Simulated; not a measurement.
# Fe_Al (0) in a 54-atom cell of AlN (F-43m), part 2 of 2

How does the lattice of AlN (F-43m) respond to Fe_Al at charge 0, and which states lie at the filling edge? The model is a cell of 54 host atoms with 1 Al taken out and 1 Fe put in.

Plane-wave PAW DFT, r2SCAN; relaxation and single points of a defect supercell.

So far: Set-up; Relaxing the atoms, r2SCAN.

## (2) Relaxing the atoms, r2SCAN (continued)

Level of this step: plane-wave PAW DFT, r2SCAN; relaxation of all atoms of a defect supercell; PAW set soft_1.

Relaxation path:

```csv
step,energy less that of the first step (eV),largest force component (eV/Å)
1,0.0000,1.6320
2,-1.0339,0.9987
3,-1.4737,0.1954
4,-1.4815,0.0410
5,-1.4820,0.0250
6,-1.4822,0.0404
7,-1.4476,0.3115
8,-1.4842,0.1830
9,-1.4895,0.0848
10,-1.4907,0.0667
11,-1.4914,0.0508
12,-1.4917,0.0484
13,-1.4922,0.0137
14,-1.4922,0.0154
15,-1.4923,0.0062
```

Relaxation step 7 was tried and not accepted.

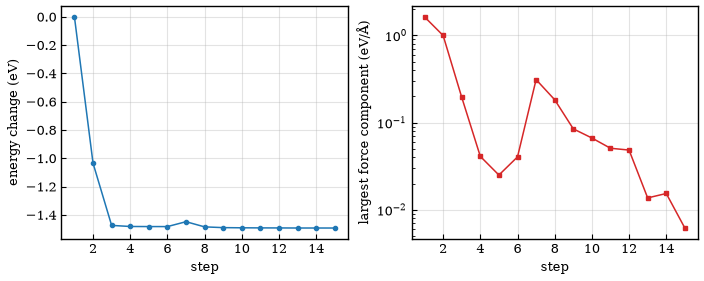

Energy and largest force along the relaxation.

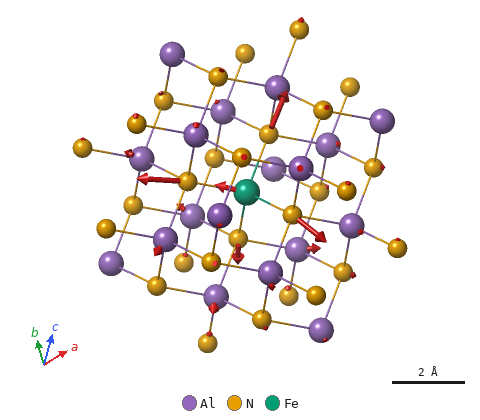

Displacements in the relaxation from the typed sites near the centre, exaggerated, the mean shift taken out; the longest in the cell stands for 0.07 Å.

The atoms that moved most (Å, from the sites as typed, ahead of the random displacement, the mean shift of all atoms taken out):

```csv
atom,dx,dy,dz,length
N36,0.037,0.038,0.045,0.070
N18,0.036,-0.050,-0.033,0.070
N30,-0.050,0.027,-0.022,0.061
N34,-0.027,-0.019,0.018,0.037
Fe35,0.022,-0.025,-0.005,0.034
Al51,-0.008,0.020,-0.002,0.022
Al33,-0.011,-0.006,-0.017,0.021
Al17,-0.007,-0.012,-0.011,0.018
```

The largest force component ends at 0.0062 eV/Å, within the tolerance of 0.02 eV/Å. The energy fell by 1.49 eV, counted from the randomly displaced start.

Neighbours of Fe35 at the end:

```csv
atom,distance (Å)
N34,1.931
N18,1.931
N36,1.967
N30,1.974
Al5,3.072
Al13,3.078
Al21,3.082
Al23,3.083
Al17,3.085
Al31,3.093
Al25,3.097
Al33,3.101
Al29,3.111
Al53,3.114
Al51,3.114
Al47,3.130
```

## (3) Levels and charges at this geometry

Defect states can disperse in a cell of this size, so the energy is taken again at a 2×2×2 shifted mesh, on the relaxed structure. This run also reports how far each state near the gap is spread, and the spin density at the nuclei.

The sampling is now a 2×2×2 shifted mesh.

Contents of q0_M3.point/input.yaml:

```yaml
crystal:
  checkpoint: "../q0_M3.relax.run"
  host: checkpoint
basis:
  ecutwfc: 500
  xc_grid: 2
hamiltonian:
  xc: r2scan
  pseudopotentials: { kind: paw, paw: { folder: soft_1 } }
kpoints:
  mp_grid: { grid: [2, 2, 2], shift: [0.5, 0.5, 0.5] }
magnetization:
  spin_polarized: true
  initial_magnetization: 3
  spin_locking: { lock_magnetization: hard }
scf:
  occupations: { method: fermi_dirac, width: 0.01 }
  max_iter: 100
output:
  forces: true
  eigenvalues: true
  charged_corrections:
    epsilon: 4.64
    static_epsilon: 8.51
    defect_position: [0.333333, 0.666667, 0.666667]
  eigenstates: { localisation: true }
  populations: true
  efg: {}
checkpoint:
  read: "../q0_M3.relax.run"
  write: "../q0_M3.point.run"
  compress: false
  write_wavefunctions: false
  write_every: 100000
```

Run with:

```
dft run input.yaml --threads 4 --pin off --max-ram 7536MiB --backend cpu --events-out ev --progress --plain --runs-dir out
```

Numbers of over 12 decimals in the logs are rounded to 6 here.

What it wrote:

```text
[...]
crystal.checkpoint: the structure is that of <dir>, a `relax` run, at its step 15: its result, under r2scan at a charge of 0 e; 54 atoms read, 1 with a starting moment; crystal.structure_sha256 for this input is
[...]
Crystal: 54 atoms, lattice volume = 563.102 Å³
Basis set: ecut = 500 eV, 14331 PW (Γ), exchange–correlation on 144×144×144 points (8 copies of the dense FFT grid, shifted against one another)
Bands: 170, of which v1, the nominal top of the filled ones, is band 115 counted from 1 (114 counted from 0)
Symmetry: 1 space group operations
[...]
k-points: 4 of 8 (time reversal used)
[...]
Stability of the state it starts from, as read at its close in the collinear treatment: not read, because the mixer in use, unlike msr1, does not test its closes by its own steps (another_mixer); its run was given moments
Starting moments: Σ|m| = 3 μB on 1 of 54 sites; this step starts from the density that it was given
[...]
SCF iter  25: F=-29008.484122 eV  HF=-29008.484121 eV  |F-HF|=8.93e-8  |Δ(HF+E_count)|=   1.01e-6  Δρ=2.85e-6 (↑2.00e-6 ↓2.85e-6)  dr2=3.78e-8  dr2_τ=5.67e-10  dr2_m=8.73e-9  M=3.000 μB ∫|m|=3.561 μB  ethr=2.24e-11  ⟨swp⟩=5.0  Hψ=5306  notcnv=0
SCF 1 converged in 25 iterations: F = -29008.484122 eV  dr2 = 3.78e-8
[...]
this state was not tested for a lower state beside it, because the mixer in use, unlike msr1, does not test its closes by its own steps (another_mixer; see scf.mixing.algorithm and scf.lower_state_search)
SCF converged after 25 iterations
Magnetization: 3.0000 μB (116.0000 up, 113.0000 down)
Absolute magnetization: 3.6005 μB (∫|ρ↑−ρ↓|, with the PAW one-centre terms)
[...]
Per-site moments (μB) at R_I (Å): [(4.07507022927404e-5, 0.779650), (-2.6833120352543305e-5, 0.779681), (4.658230787731869e-5, 0.779481), [... 51 left out ...]
Free energy (F): -29008.484122 eV
[...]
Internal energy: -29008.484122 eV  (E = F + TS)
E sigma→0 (E₀):  -29008.484122 eV
Fermi energy:    8.586857 (↑ 8.367386, ↓ 9.141625) eV
[...]
--- Forces (eV/Å), atoms counted from 1 ---
  atom   1  Al     0.05428443     0.03665811     0.03450003
  atom   2  N     -0.04928152    -0.04298167    -0.04703254
  [... 15 atoms left out ...]
  atom  18  N     -0.08942334     0.06206786    -0.03961735
  [... 6 atoms left out ...]
  atom  25  Al    -0.04634114     0.01559021     0.01984909
  [... 3 atoms left out ...]
  atom  29  Al     0.06786835     0.05468786     0.05098475
  atom  30  N      0.03276169    -0.05824214    -0.08062725
  atom  31  Al     0.05625708     0.05971310    -0.04529359
  [... 2 atoms left out ...]
  atom  34  N      0.01936244     0.00281323    -0.02024177
  atom  35  Fe     0.13377996     0.06300661     0.06645122
  atom  36  N     -0.13299178    -0.13435587    -0.04998013
  [... 10 atoms left out ...]
  atom  47  Al     0.02160716     0.03189517     0.00403231
  [... 3 atoms left out ...]
  atom  51  Al     0.02263081    -0.03337284     0.06052101
  [... 3 atoms left out ...]
  max |Σ_I F_I| component: 1.19e-2 eV/Å
--- PAW observables at the nuclei: V_zz in 10²¹ V/m², potentials from the cell's mean, atoms counted from 1 ---
  [... 34 lines on atoms farther from the defect left out ...]
  atom  18  N  V_zz =    +0.887846   η = 0.4462   by run symmetry: allowed
            electrostatic potential = -516.475118 V   contact ρ = 1411.679226 e/Å³   contact ρ_s (e/Å³): all electrons +0.327824, valence +0.468920
  [... 12 lines on atoms farther from the defect left out ...]
  atom  25  Al V_zz =    +0.300196   η = 0.7937   by run symmetry: allowed
[...]
atom  29  Al V_zz =    -0.268681   η = 0.4545   by run symmetry: allowed
[...]
atom  30  N  V_zz =    +1.327896   η = 0.3114   by run symmetry: allowed
[...]
atom  31  Al V_zz =    +0.254551   η = 0.7786   by run symmetry: allowed
[...]
atom  34  N  V_zz =    +3.022512   η = 0.1269   by run symmetry: allowed
[...]
atom  35  Fe V_zz =    +9.475427   η = 0.7835   by run symmetry: allowed
[...]
atom  36  N  V_zz =    +0.814523   η = 0.6337   by run symmetry: allowed
[...]
atom  47  Al V_zz =    -0.298661   η = 0.3789   by run symmetry: allowed
[...]
atom  51  Al V_zz =    +0.498518   η = 0.4329   by run symmetry: allowed
[...]
--- Band table (eV; the first three rows and the last of 8) ---
[...]
[... further k-points left out ...]
--- Löwdin populations: 54 sites ---
  site symbol       q [e]    m [muB]
     0     Al      1.8893    -0.0002
     1      N      6.0468     0.0000
  [... 15 atoms left out ...]
    17      N      6.0360     0.1632
  [... 6 atoms left out ...]
    24     Al      1.9113    -0.0027
  [... 3 atoms left out ...]
    28     Al      1.9054     0.0067
    29      N      6.0344     0.0648
    30     Al      1.9084     0.0017
  [... 2 atoms left out ...]
    33      N      5.9702    -0.1023
    34     Fe     14.6642     2.6015
    35      N      6.0505     0.1497
  [... 10 atoms left out ...]
    46     Al      1.9047     0.0078
  [... 3 atoms left out ...]
    50     Al      1.9046     0.0043
  [... 3 atoms left out ...]
  spilling = 0.007834 (of n_electrons = 229.000000)
```

Run time: 3 min. Hardware: 4 threads of Arm Neoverse V2, shared host; peak memory 3 GiB.

Under r2SCAN at a 2×2×2 shifted mesh the largest force component on this structure is 0.13 eV/Å, so it isn't at rest in these settings.

From eigenstates.tsv, first k-point; energies on the run's zero. The participation number counts the atoms that a state is spread over, of 54; bands count from 0.

```csv
spin,band,energy (eV),occupation,participation,largest share on,share
down,107,6.473,1.00,30.7,N26,0.05
down,108,6.531,1.00,32.0,N32,0.05
down,109,6.540,1.00,33.2,N24,0.05
down,110,6.742,1.00,29.1,N40,0.06
down,111,6.747,1.00,29.8,N44,0.05
down,112,8.515,1.00,2.3,Fe35,0.65
down,113,9.770,0.00,1.5,Fe35,0.80
down,114,10.026,0.00,2.1,Fe35,0.68
down,115,10.305,0.00,2.5,Fe35,0.63
down,116,10.705,0.00,2.5,Fe35,0.63
down,117,12.093,0.00,48.3,Al37,0.03
up,110,6.700,1.00,23.5,Fe35,0.12
up,111,6.723,1.00,28.3,N2,0.06
up,112,6.737,1.00,29.9,N36,0.06
up,113,6.977,1.00,6.5,Fe35,0.35
up,114,7.883,1.00,4.5,Fe35,0.39
up,115,8.077,1.00,5.1,Fe35,0.35
up,116,8.908,0.00,3.3,Fe35,0.51
up,117,12.029,0.00,49.6,Al9,0.03
up,118,12.081,0.00,49.2,Al9,0.03
up,119,12.095,0.00,48.9,Al11,0.03
up,120,12.173,0.00,53.5,N10,0.02
```

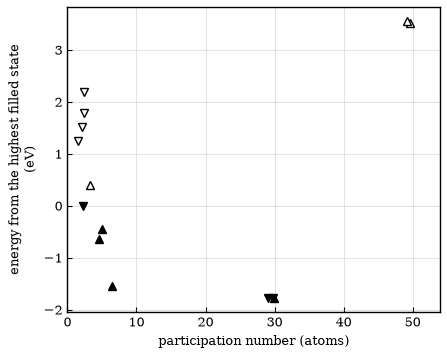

States next to the filling edge at the first k-point: energy against spread. Filled marks are occupied, open marks empty; triangles up and down are the spins.

Under r2SCAN at the first k-point of a 2×2×2 shifted mesh, the highest filled state is spin down, spread over 2 of 54 atoms, and the lowest empty one, 0.39 eV above it, is spin up, spread over 3 of 54 atoms.

Valence electrons by atom (Löwdin), nearest atoms first, with the excess over far atoms of the same element, which can also hold differences between inequivalent host sites (the log counts sites from 0):

```csv
atom,distance from the centre (Å),electrons,excess
Fe35,0.03,14.664,-
N34,1.93,5.970,-0.078
N30,1.95,6.034,-0.013
N18,1.96,6.036,-0.012
N36,1.97,6.050,0.003
Al25,3.08,1.911,0.022
Al29,3.09,1.905,0.017
Al31,3.09,1.908,0.020
```

The largest moments in the atoms' spheres: Fe35 2.35, N18 0.10, N36 0.09, N34 -0.05, N30 0.03, N42 0.01 μB.

Isotropic hyperfine couplings from the contact spin densities (Fermi contact term with core polarisation, no dipolar part), the largest:

```csv
atom,isotope,distance from the centre (Å),contact spin density (e/Å³),A (MHz)
Fe35,57Fe,0.03,-1.36,-9.8
Al33,27Al,3.10,0.159,9.1
Al25,27Al,3.08,-0.134,-7.7
Al21,27Al,3.10,0.130,7.5
Al47,27Al,3.10,0.111,6.4
Al17,27Al,3.10,0.111,6.4
N36,14N,1.97,0.379,6.0
Al53,27Al,3.10,0.105,6.0
Al5,27Al,3.11,0.0974,5.6
Al51,27Al,3.10,0.0921,5.3
```

From the caveats of place-levels on the r2SCAN run of this state at a 2×2×2 shifted mesh, each cut to its opening words:

- charge 0 (3 μB): flagged: stability check not made

## (4) What came out

```
charge                                                                 : 0
total moment                                                           : 3.00 μB, locked in the input
energy over the lowest state of this charge, uncorrected               : 1.29 eV
energy gained in the first finished relaxation of this state as set up : 1.49 eV, from the randomly displaced start
largest displacement from the ideal sites                              : 0.07 Å
neighbours of Fe35                                                     : N 1.93, N 1.93, N 1.97, N 1.97, Al 3.07, Al 3.08, Al 3.08, Al 3.08, Al 3.09, Al 3.09, Al 3.10, Al 3.10, Al 3.11, Al 3.11 Å
move of Fe35 off its site                                              : 0.03 Å
highest filled state at the first k-point                              : spin down, spread over 2 of 54 atoms
lowest empty state at the first k-point                                : 0.39 eV above it, spin up, spread over 3 of 54 atoms
largest moment in an atom's sphere                                     : 2.35 μB on Fe35
largest contact hyperfine coupling                                     : -9.8 MHz (57Fe, Fe35)
```

At charge 0 the cell relaxes by 1.49 eV from its start (a figure that depends in part on that start) in its first finished relaxation; after the last one (r2SCAN) atoms stand up to 0.07 Å from the ideal sites; at the first k-point the highest filled state is spread over 2 of 54 atoms and the lowest empty one lies 0.39 eV above it. place-levels (r2SCAN) holds charge 0 at 5 μB (lowest), 3 μB (1.29 eV over the lowest) and 1 μB (1.56 eV over the lowest), and puts (+1/0) at 0.48 eV and (0/−1) at 3.32 eV above the valence top, with a gap of 3.92 eV. Another run of this charge, with another spin or start, lies 1.29 eV lower under r2SCAN at a 2×2×2 shifted mesh, so this is not the ground state. The energy fell by 1.492 eV from the randomly displaced start; against the sites as typed, N36 ends farthest off, by 0.07 Å, once the mean shift is taken out. What this leaves open: r2SCAN makes the gap too small and tends to spread out bound carriers; force components of up to 0.13 eV/Å remain in a run at the final settings.

[Logs are printed without paths, hosts, clocks, repeated set-up lines and the standing remarks that a program may print on its own settings, such as how far it seeks lower states.]

[Hosts, paths, dates, database ids (printed as entryN), source tags and the programs' standing remarks are cut or masked in the printed files.]

[A defect's name tells the site on which it was built; relaxed atoms can leave that site.]

[For some hosts the program warned that the k-mesh of the response run may be too coarse for force constants and the static dielectric constant; such warnings are not shown here.]
